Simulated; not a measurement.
**BaC2 (R-3m): phonon inputs changed**

Which inputs matter for the phonons of BaC2 (R-3m), and which break the run?

Main program and level: unnamed code; DFT PBEsol, scalar-relativistic, plane waves, PAW.

## Step 1: Starting point

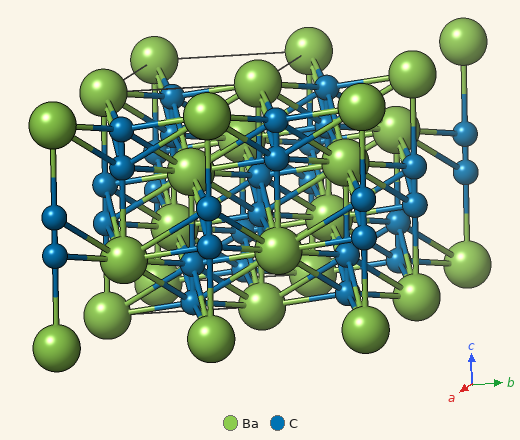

The starting structure, seen slightly off an axis (barium green, carbon blue). 2×2×1 cells are drawn. This picture shows the conventional cell, with its axes. Some periodic images of atoms are drawn too.

Coordinates:

```cif
data_structure
_symmetry_space_group_name_H-M 'P 1'
_symmetry_Int_Tables_number 1
_cell_length_a 3.8257
_cell_length_b 3.8257
_cell_length_c 3.8257
_cell_angle_alpha 83.269
_cell_angle_beta 83.269
_cell_angle_gamma 83.269
_cell_volume 54.92
loop_
_atom_site_label
_atom_site_type_symbol
_atom_site_fract_x
_atom_site_fract_y
_atom_site_fract_z
_atom_site_occupancy
Ba1 Ba 0.00000 0.00000 0.00000 1
C2 C 0.58592 0.58592 0.58592 1
C3 C 0.41408 0.41408 0.41408 1
```

## Step 2: Linear response at the zone centre

The cell comes from relaxations at this level that are not shown. The zone centre comes first: it holds the modes that light can see, as far as symmetry allows. The response to a homogeneous field gives the Born charges and the dielectric tensor, and its change with displacement the Raman tensors.

Contents of input.yaml:

```yaml
crystal:
  lattice:
    - [2.5416668573, 1.4674320443, 2.4540292503]
    - [-2.5416668573, 1.4674320443, 2.4540292503]
    - [0.0, -2.9348640885, 2.4540292504]
  atoms:
    - { symbol: Ba, position: [0.0, 0.0, 0.0] }
    - { symbol: C, position: [0.5859222677, 0.5859222677, 0.5859222677] }
    - { symbol: C, position: [0.4140777323, 0.4140777323, 0.4140777323] }
kpoints:
  mp_grid: { grid: [6, 6, 6] }
hamiltonian:
  xc: pbesol
scf:
  occupations: { method: fixed }
output:
  eigenvalues: true
phonons:
  method: dfpt
  dielectric: true
  rigid_motions: translations
  raman: true
```

Started as:

```bash
$ dft run input.yaml --threads 4 --pin off --max-ram 7168MiB --backend cpu --events-out ev --progress --plain --runs-dir out
```

Numbers of over 12 decimals in the logs are rounded to 6 here.

Output:

```text
Engine: dft, aarch64-unknown-linux-gnu
Pseudopotentials: kind: paw
Pseudopotential: Ba, paw, valence charge 10, recommended cutoff 420 eV (normal), Ba.paw
Pseudopotential: C, paw, valence charge 4, recommended cutoff 420 eV (normal), C.paw
Functional definition: PBEsol
  exchange = pbesol_x
  correlation = pbesol_c
Crystal: 3 atoms, lattice volume = 54.917 Å³
Basis set: ecut = 420 eV, 1083 PW (Γ), exchange–correlation on 54×54×54 points (8 copies of the dense FFT grid, shifted against one another)
Bands: 13, of which v1, the nominal top of the filled ones, is band 9 counted from 1 (8 counted from 0)
Symmetry: 12 space group operations
k-points: 68 of 216 (irreducible under 2 space group operations, time reversal used)
Non-local potential: Ba, projectors of the file, l = 0: 3, l = 1: 2, l = 2: 2, l = 3: 2
Non-local potential: C, projectors of the file, l = 0: 2, l = 1: 2, l = 2: 1
PAW form: soft (Blöchl's): semilocal exchange-correlation on the pseudo side does not see the compensation charge
PAW frozen core: Ba, regenerated for the run's functional, and the local potential with it (the file was generated under x = pbe(κ = 0.804, μ = 0.219515), c = pbe(β = 0.066725))
PAW frozen core: C, regenerated for the run's functional, and the local potential with it (the file was generated under x = pbe(κ = 0.804, μ = 0.219515), c = pbe(β = 0.066725))
PAW one-centre angular grid: Ba, 194 points (default); XC on 64 Gauss nodes
PAW one-centre angular grid: C, 110 points (default); XC on 64 Gauss nodes
Initial density: superposition of atomic densities (neutral atoms: chi_scale 0, normalization atom), corrected by the library's trained network
Initial wavefunctions: pseudopotential atomic-orbital guess
Functional: x = pbesol(κ = 0.804, μ = 0.123457), c = pbesol(β = 0.046)
SCF iter   1: F=—  HF=-6355.443508 eV  |F-HF|=—  |Δ(HF+E_count)|=         —  Δρ=5.11e-3  dr2=1.27e-2  ethr=1.77e-3  ⟨swp⟩=4.2  Hψ=5011  notcnv=0  defer=104
preconditioner: auto → none  [insulator: Δε(μ)=1.096 eV  Ē_g=11.623 eV  n_scr=12 (ndim 8)  ℏωp=20.0 eV  f_vac=0.000  ε∞_Penn≈4.0]
SCF iter   2: F=—  HF=-6355.441038 eV  |F-HF|=—  |Δ(HF+E_count)|=   2.47e-3  Δρ=1.41e-3  dr2=8.53e-4  ethr=7.08e-5  ⟨swp⟩=2.2  Hψ=1856  notcnv=0  defer=136
SCF iter   3: F=—  HF=-6355.441339 eV  |F-HF|=—  |Δ(HF+E_count)|=   3.01e-4  Δρ=6.57e-4  dr2=1.72e-4  ethr=4.74e-6  ⟨swp⟩=3.6  Hψ=1667  notcnv=0  defer=136
SCF iter   4: F=—  HF=-6355.441422 eV  |F-HF|=—  |Δ(HF+E_count)|=   8.35e-5  Δρ=1.70e-4  dr2=8.35e-6  ethr=9.56e-7  ⟨swp⟩=2.0  Hψ=1250  notcnv=0  defer=136
SCF iter   5: F=—  HF=-6355.441431 eV  |F-HF|=—  |Δ(HF+E_count)|=   8.43e-6  Δρ=3.03e-5  dr2=8.84e-7  ethr=4.64e-8  ⟨swp⟩=2.0  Hψ=1173  notcnv=0  defer=62
SCF iter   6: F=—  HF=-6355.441431 eV  |F-HF|=—  |Δ(HF+E_count)|=   1.21e-7  Δρ=6.13e-6  dr2=3.86e-8  ethr=4.91e-9  ⟨swp⟩=2.0  Hψ=1149  notcnv=0  defer=11
SCF iter   7: F=—  HF=-6355.441431 eV  |F-HF|=—  |Δ(HF+E_count)|=   9.94e-9  Δρ=8.79e-7  dr2=9.22e-10  ethr=2.15e-10  ⟨swp⟩=2.6  Hψ=1441  notcnv=0  defer=11
SCF iter   8: F=-6355.441431 eV  HF=-6355.441431 eV  |F-HF|=1.09e-11  |Δ(HF+E_count)|=  3.09e-10  Δρ=1.50e-7  dr2=1.98e-11  ethr=1.00e-12  ⟨swp⟩=9.3  Hψ=6726  notcnv=0
SCF 1 converged in 8 iterations: F = -6355.441431 eV  dr2 = 1.98e-11
  greatest PAW one-centre occupation: 0.955 electrons in one spin orbital (limit 2), on the Ba atom at site 0 (counted from 0), in its partial waves of l = 0
NSCF: frozen V_eff on 5 k-points
DFPT response loops at Γ: preconditioner auto → none (the input reference at scf.mixing.eps_inf says where Resta's filter doesn't serve); β = 0.50; Broyden in place of MSR1
── the response to a field inside a basis, on 8×8×8 k-points: an SCF that follows is theirs, and a resumed run solves both again ──
Bands: 10, of which v1, the nominal top of the filled ones, is band 9 counted from 1 (8 counted from 0)
k-points: 60
Initial density: handed on by an earlier stage of this run
Initial wavefunctions: pseudopotential atomic-orbital guess (no wavefunctions were taken with the density)
Eigensolver: Dense (60 Hₖ)
SCF iter   1: F=—  HF=-6355.442144 eV  |F-HF|=—  |Δ(HF+E_count)|=         —  Δρ=1.90e-4  dr2=3.41e-6  ethr=1.00e-1
preconditioner: auto → none  [insulator: Δε(μ)=1.353 eV  Ē_g=10.269 eV  n_scr=12 (ndim 8)  ℏωp=20.0 eV  f_vac=0.000  ε∞_Penn≈4.8]
SCF iter   2: F=—  HF=-6355.442146 eV  |F-HF|=—  |Δ(HF+E_count)|=   2.28e-6  Δρ=9.23e-5  dr2=8.02e-7  ethr=1.89e-8
SCF iter   3: F=—  HF=-6355.442147 eV  |F-HF|=—  |Δ(HF+E_count)|=   9.41e-7  Δρ=2.44e-5  dr2=2.89e-7  ethr=4.45e-9
SCF iter   4: F=—  HF=-6355.442147 eV  |F-HF|=—  |Δ(HF+E_count)|=   4.87e-8  Δρ=2.47e-6  dr2=1.22e-9  ethr=1.61e-9
SCF iter   5: F=-6355.442147 eV  HF=-6355.442147 eV  |F-HF|=1.82e-12  |Δ(HF+E_count)|=  7.17e-10  Δρ=2.29e-7  dr2=1.36e-11  ethr=6.75e-12
SCF 1 converged in 5 iterations: F = -6355.442147 eV  dr2 = 1.36e-11
DFPT response loops at Γ: mixed as the last ones told, above
DFPT response loops at Γ: mixed as the last ones told, above
WARN: field response: ε∞ stands inside a basis, on 8×8×8 points; the force constants stand on the 6×6×6 k-mesh, whose period is 13.41 times the interband length at k = (0.0000, 0.0000, 0.0000), direct gap 2.038 eV, under 14: take them and everything formed from them as unconverged, and compare with a denser kpoints.mp_grid
SCF converged after 8 iterations
Free energy (F): -6355.441431 eV
Harris-Foulkes:  -6355.441431 eV  (|F-HF|=1.09e-11)
Internal energy: -6355.441431 eV  (E = F + TS)
E sigma→0 (E₀):  -6355.441431 eV
Fermi energy:    7.607915 eV
--- Per-component energies (eV) ---
  E_band       = -27.753486
  E_kinetic    = 341.251536
  E_local      = -430.521040  (includes V_loc(G=0)·N_el)
  E_nonlocal   = 114.491591
  E_hartree    = 124.467307
  E_xc         = -261.105503
  E_vxc        = -252.610400  (∫ρ·V_xc dr)
  E_paw        = -5330.228657  (= ΣΔE_a)
  E_vpaw       = -49.299781  (= ΣTr[D̂ρ^β])
  E_aug_tail   = 0.000011  (compensation charges beyond the density's cutoff)
  E_ewald      = -913.990309
  E_core_change = 0.193634  (= ΣΔE_core)
  E_smearing   = -0.000000  (= −TS)
  E_closure    = 0.000000  (closes the sum)
  Σ components = -6355.441431   (vs F -6355.441431, Δ=0.00e0)
--- Band table (eV; the first three rows and the last of 68) ---
  k-point 0: bands = [... 5 lower, 5.1034, 5.4404, 6.7519, 6.7519, 8.7901, 8.7901, 12.8655, 12.8655]
  k-point 1: bands = [... 5 lower, 4.4465, 5.6707, 6.5829, 6.7235, 9.0438, 9.7597, 12.6525, 13.1808]
  k-point 2: bands = [... 5 lower, 3.6307, 5.6854, 6.2597, 6.8194, 9.7480, 11.7465, 12.0018, 13.5835]
  k-point 67: bands = [... 5 lower, 2.5204, 4.3342, 4.3342, 7.6079, 14.2079, 14.2079, 15.1551, 15.1551]
--- Phonons (Γ-DFPT): 4 representative perturbations + reference, on 68 of 216 k-points (Σ response iterations 12) ---
  k mesh reduced under 2 symmetry operations, with k and −k counted as one. Each operation leaves every solved perturbation unchanged. A smaller set is not considered because the run solves the response to a homogeneous field
  ASR residual: 1.461e-4 → 0.000e0 eV/Å²; symmetrization residual: 1.928e-6 eV/Å²
  ASR residual per site (eV/Å²): 6.73e-6 1.46e-4 1.46e-4
  Γ frequencies (cm⁻¹): 0.00 0.00 0.00 164.14 168.41 168.41 299.72 299.72 1823.93
  ε∞ (high-frequency dielectric tensor):
        4.695876    -0.000000    -0.000000
       -0.000000     4.695876     0.000000
       -0.000000     0.000000     5.459781
  ε⁰ (static dielectric tensor: ions relaxed, cell fixed):
       16.768882    -0.000000     0.000000
       -0.000000    16.768882     0.000000
        0.000000     0.000000    17.111615
  ε⁰ − ε∞ (ionic part):
       12.073006    -0.000000     0.000000
       -0.000000    12.073006    -0.000000
        0.000000    -0.000000    11.651834
  softest optical mode at Γ: 164.14 cm⁻¹; the repairs (sum rule, projections) moved no ω² at Γ by more than (1.92 cm⁻¹)²
  Born effective charges Z* (e; rows j = field, columns β = displacement):
    site 0:
         2.79517   -0.00000   -0.00000
        -0.00000    2.79517   -0.00000
        -0.00000   -0.00000    2.67647
    site 1:
        -1.39759    0.00000    0.00000
        -0.00000   -1.39759    0.00000
         0.00000    0.00000   -1.33824
    site 2:
        -1.39759    0.00000    0.00000
         0.00000   -1.39759    0.00000
         0.00000    0.00000   -1.33824
  Z* charge neutrality: 7.903e-4 e pre-enforcement
  solved inside a basis spanned on kpoints, on 8×8×8 k-points transformed towards the longest dipole: ε∞ is read to err by 1.7e-2, Z* by 1.3e-2 e (field_mesh: kpoints solves on kpoints); Z* is corrected for what the basis lacks
  Raman tensors (in the event stream and the table raman_tensors.tsv): an entry may err by 3.2e-2 Å², one of the second-order susceptibility by 1.3e-19 pm/V (basis, points and sum rule); their sum over the sites missed zero by 1.421e-14 Å² ahead of its enforcement
  optical modes at Γ without the LO–TO term, one row a degenerate level:
      ω (cm⁻¹)  modes    IR ((D/Å)²/amu)  static Raman (Å⁴/amu)  depolarisation
        164.14      1             8.0833                 0.0000               —
        168.41      2            17.6324                 0.0000               —
        299.72      2             0.0000               332.4546           0.750
       1823.93      1             0.0000              4944.6459           0.050
  optical modes at Γ + LO–TO along q̂ = [1.0000, 0.0000, 0.0000]:
      ω (cm⁻¹)  modes    IR ((D/Å)²/amu)  static Raman (Å⁴/amu)  depolarisation
        164.14      1             8.0833                 0.0000               —
        168.41      1             8.8162                 0.0000               —
        299.72      2             0.0000               332.4546           0.750
        318.24      1             8.8162                 0.0000               —
       1823.93      1             0.0000              4944.6459           0.050
  optical modes at Γ + LO–TO along q̂ = [0.0000, 1.0000, 0.0000]:
      ω (cm⁻¹)  modes    IR ((D/Å)²/amu)  static Raman (Å⁴/amu)  depolarisation
        164.14      1             8.0833                 0.0000               —
        168.41      1             8.8162                 0.0000               —
        299.72      2             0.0000               332.4546           0.750
        318.24      1             8.8162                 0.0000               —
       1823.93      1             0.0000              4944.6459           0.050
  optical modes at Γ + LO–TO along q̂ = [0.0000, 0.0000, 1.0000]:
      ω (cm⁻¹)  modes    IR ((D/Å)²/amu)  static Raman (Å⁴/amu)  depolarisation
        168.41      2            17.6324                 0.0000               —
        290.59      1             8.0833                 0.0000               —
        299.72      2             0.0000               332.4546           0.750
       1823.93      1             0.0000              4944.6459           0.050
```

It took 52 s on 4 threads of Arm Neoverse V2, shared host; peak memory 0.74 GiB.

This step gave:

```
gap on the k-mesh                                       : 1.182 eV
volume per atom                                         : 18.31 Å³
sum-rule residual before enforcement                    : 1.46e-4 eV/Å²
miss of the charge sum rule                             : 7.90e-4 e
estimated error of the dielectric tensor                : 0.01651
estimated error of the Born charges                     : 0.01294 e
point group                                             : -3m
highest optical mode at the zone centre (no LO-TO term) : 1824 cm⁻¹
lowest optical zone-centre mode                         : 164.1 cm⁻¹
mean high-frequency dielectric constant                 : 4.951
largest Born charge (third of the trace)                : 2.756 e
mean static dielectric constant                         : 16.88
top of the zone-centre spectrum with the field          : 1824 cm⁻¹
```

Without the LO-TO term. Patterns of degenerate modes are one choice out of their space. The modes at Γ (shares of kinetic energy by element, %):

```
mode  frequency (cm⁻¹)  symmetry  Ba %  C %
   1               0.0  acoustic    85   15
   2               0.0  acoustic    85   15
   3               0.0  acoustic    85   15
   4             164.1       A2u    15   85
   5             168.4        Eu    15   85
   6             168.4        Eu    15   85
   7             299.7        Eg     0  100
   8             299.7        Eg     0  100
   9            1823.9       A1g     0  100
```

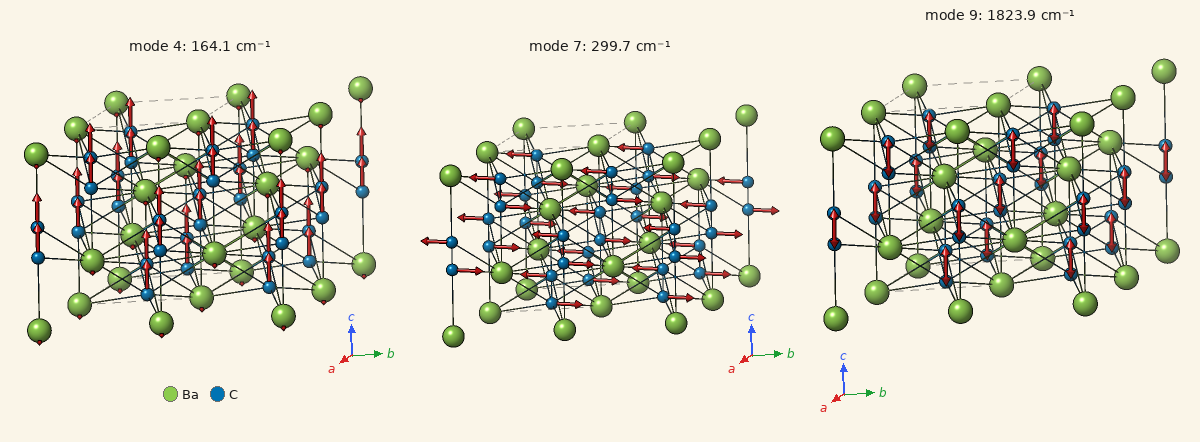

Displacement patterns of modes 4, 7 and 9 at Γ; arrows are exaggerated. 2×2×1 conventional cells are drawn. Some periodic images of atoms are drawn too.

Before it was imposed, the acoustic sum rule was missed by 1.5e-4 eV/Å² and the charge sum rule by 7.9e-4 e. Small misses are needed for a sound result but don't prove that mesh and cutoff are converged. The lowest optical mode is real, 164 cm⁻¹.

The log warns of the k mesh: “the force constants stand on the 6×6×6 k-mesh, whose period is 13.41 times the interband length at k = (0.0000, 0.0000, 0.0000), direct gap 2.038 eV, under 14: take them and everything formed from them as unconverged”.

## Step 3: Response at finite wavevector

Stability and thermal properties need the whole zone. Linear response on a 2×2×2 q mesh gives force constants as far as a supercell of that size would, and the tensors from the zone-centre run are typed in so that the long-range dipole term is interpolated apart.

input.yaml, the sections that differ from step 2:

```yaml
phonons:
  method: dfpt
  qmesh: [2, 2, 2]
  temperatures: { t_max: 1000, t_step: 50 }
  qpath:
    path:
      - [[0.0, 0.0, 0.0], [0.5, 0.5, 0.5], [0.59495583, 0.40504417, 0.5]]
      - [[0.5, -0.40504417, 0.40504417], [0.5, 0.0, 0.0], [0.0, 0.0, 0.0], [0.45252209, -0.45252209, 0.0]]
      - [[0.54747791, 0.0, 0.45252209], [0.5, 0.0, 0.5], [0.0, 0.0, 0.0]]
    npoints: 10
  non_analytic_term:
    high_frequency_dielectric_tensor: [[4.6959, 0.0, 0.0], [0.0, 4.6959, 0.0], [0.0, 0.0, 5.4598]]
    born_effective_charges:
      - { species: Ba, tensor: [[2.7952, 0.0, 0.0], [0.0, 2.7952, 0.0], [0.0, 0.0, 2.6765]] }
      - { species: C, tensor: [[-1.3976, 0.0, 0.0], [0.0, -1.3976, 0.0], [0.0, 0.0, -1.3382]] }
      - { species: C, tensor: [[-1.3976, 0.0, 0.0], [0.0, -1.3976, 0.0], [0.0, 0.0, -1.3382]] }
    source: "zone-centre run at this cell"
# crystal, kpoints, hamiltonian, scf, output: as in step 2
```

Output:

```text
Warning: phonons: the dynamical matrix that this run interpolates holds no multipole term above the dipole-dipole one, and a site of this crystal is no centre of inversion, so its interpolated transverse optical and acoustic branches and sound speeds can stay off near Gamma, and the density of states and the thermodynamics with them. What a run solves at a wave vector of phonons.qpoints, Gamma apart, where the deck admits one, is free of this, and under fd what a larger phonons.supercell samples
[...]
Crystal: 3 atoms, lattice volume = 54.917 Å³
Basis set: ecut = 420 eV, 1083 PW (Γ), exchange–correlation on 54×54×54 points (8 copies of the dense FFT grid, shifted against one another)
Bands: 13, of which v1, the nominal top of the filled ones, is band 9 counted from 1 (8 counted from 0)
Symmetry: 12 space group operations
k-points: 32 of 216
[...]
SCF iter   1: F=—  HF=-6355.443512 eV  |F-HF|=—  |Δ(HF+E_count)|=         —  Δρ=5.11e-3  dr2=1.28e-2  ethr=1.77e-3  ⟨swp⟩=4.2  Hψ=2363  notcnv=0  defer=49
[...]
SCF iter   9: F=-6355.441431 eV  HF=-6355.441431 eV  |F-HF|=5.46e-12  |Δ(HF+E_count)|=  3.64e-12  Δρ=8.26e-8  dr2=6.26e-12  ethr=1.00e-12  ⟨swp⟩=8.2  Hψ=2887  notcnv=0
SCF 1 converged in 9 iterations: F = -6355.441431 eV  dr2 = 6.26e-12
[...]
NSCF: frozen V_eff on 32 k-points
[...]
DFPT response loops at q = (0, 0, 0) (fractional): preconditioner auto → none (the input reference at scf.mixing.eps_inf says where Resta's filter doesn't serve); β = 0.50; Broyden in place of MSR1
[...]
SCF converged after 9 iterations
Free energy (F): -6355.441431 eV
[...]
Internal energy: -6355.441431 eV  (E = F + TS)
E sigma→0 (E₀):  -6355.441431 eV
Fermi energy:    7.607914 eV
[...]
--- Band table (eV; the first three rows and the last of 32) ---
  k-point 0: bands = [... 5 lower, 5.1034, 5.4404, 6.7519, 6.7519, 8.7901, 8.7901, 12.8655, 12.8655]
  k-point 1: bands = [... 5 lower, 4.4465, 5.6707, 6.5829, 6.7235, 9.0438, 9.7597, 12.6525, 13.1808]
  k-point 2: bands = [... 5 lower, 3.6307, 5.6854, 6.2597, 6.8194, 9.7480, 11.7465, 12.0018, 13.5835]
  k-point 31: bands = [... 5 lower, 2.5204, 4.3342, 4.3342, 7.6079, 14.2079, 14.2079, 15.1551, 15.1551]
--- Phonons (Γ-DFPT): 4 representative perturbations + reference (Σ response iterations 12) ---
  ASR residual: 7.729e-5 → 0.000e0 eV/Å²; symmetrization residual: 2.209e-7 eV/Å²
  ASR residual per site (eV/Å²): 8.21e-6 7.73e-5 7.73e-5
  Γ frequencies (cm⁻¹): 0.00 0.00 0.00 164.14 168.41 168.41 299.72 299.72 1823.93
--- Phonons (arbitrary-q DFPT): 4 irreducible q on the 2×2×2 mesh ---
  q = [0.0000, 0.0000, 0.0000] (star 1, of the zone-centre solve; hermiticity 5.97e-9, symmetrization 1.20e-11): -0.00 -0.00 -0.00 164.14 168.41 168.41 299.72 299.72 1823.93
  q = [0.0000, 0.0000, -0.5000] (star 3, 6 solved perturbations on 68 of 216 k-point pairs; hermiticity 1.54e-8, symmetrization 1.33e-15): 48.51 53.88 126.91 188.65 196.09 261.71 277.60 307.98 1826.98
  q = [0.0000, -0.5000, -0.5000] (star 3, 4 solved perturbations in 360 linear systems a pass and spin channel, the states on 112 of 216 k-point pairs; hermiticity 9.76e-9, symmetrization 1.06e-10): 45.73 94.73 102.10 157.76 216.37 232.53 252.25 296.61 1829.24
[...]
sum rule: each row above includes the acoustic sum rule's correction from the zone centre's row sums; it moved no ω² by more than (1.32 cm⁻¹)²
  mesh force constants: q→R imaginary residual 9.78e-19; ASR residual 7.729e-5 → 0.000e0 eV/Å²; symmetrization residual 5.889e-15 eV/Å²
  interpolated dispersion: 74 rows × 9 modes
  density of states and harmonic sums: on the 16×16×16 q-mesh, interpolated from the force constants of a 2×2×2 supercell (with the dipole–dipole term of supplied tensors)
  largest difference from the sums on the solved wave vectors: F 6.76e-2 eV, S 1.00e-4 and C_V 3.21e-5 eV/K
  zero-point energy: 0.202179 eV/cell   skipped modes (ω ≤ 0): 3   left out of the sums: 8.14e-5 of the cell's modes: C_V's classical limit lies that fraction below 3 k_B per atom; for a crystal, a wire or a layer, F and S can be off by more, and a phonons.interpolated_qmesh denser along its periods is the remedy for the sampling
```

Wall time 20 s (4 threads); peak memory 0.57 GiB.

Numbers from this step:

| Item | Value |
| --- | --- |
| sum-rule residual before enforcement | 7.73e-5 eV/Å² |
| lowest frequency on the path | 0 cm⁻¹ |
| highest frequency on the path or at a solved wavevector | 1832 cm⁻¹ |
| mean frequency | 362.4 cm⁻¹ |
| Debye temperature (second moment) | 1184 K |
| logarithmic mean frequency | 201.1 cm⁻¹ |
| lowest mode on the q mesh (acoustic modes at Γ apart) | 45.73 cm⁻¹ |
| zero-point energy per atom | 67.39 meV |
| heat capacity at 300 K | 20.63 J/(mol atoms K) |
| vibrational entropy at 300 K | 29.91 J/(mol atoms K) |
| edges of the widest gap between branches, on path and mesh | 318.5, 1824 cm⁻¹ |

Frequencies (cm⁻¹) solved at each irreducible wavevector; negative means imaginary. Frequencies by wavevector, by row:

```
q in reciprocal lattice units  star  mode 1  mode 2  mode 3  mode 4  mode 5  mode 6  mode 7  mode 8  mode 9
                        0 0 0     1       0       0       0   164.1   168.4   168.4   299.7   299.7    1824
                     0 0 -0.5     3    48.5    53.9   126.9   188.7   196.1   261.7   277.6     308    1827
                  0 -0.5 -0.5     3    45.7    94.7   102.1   157.8   216.4   232.5   252.2   296.6    1829
               -0.5 -0.5 -0.5     1      90      90   108.4   197.3   197.3   231.2   268.9   268.9    1832
```

Symmetry leaves 4 wavevectors to solve. The lowest mode among them, the acoustic zeros apart, lies at q = (0, -0.5, -0.5) and is real, 45.7 cm⁻¹.

(Continued in part 2 of 3.)

[Logs are printed without paths, hosts, clocks, repeated set-up lines and the standing remarks that a program may print on its own settings, such as how far it seeks lower states.]

[Hosts, paths, dates, database ids (printed as entryN), source tags and the programs' standing remarks are cut or masked in the printed files.]
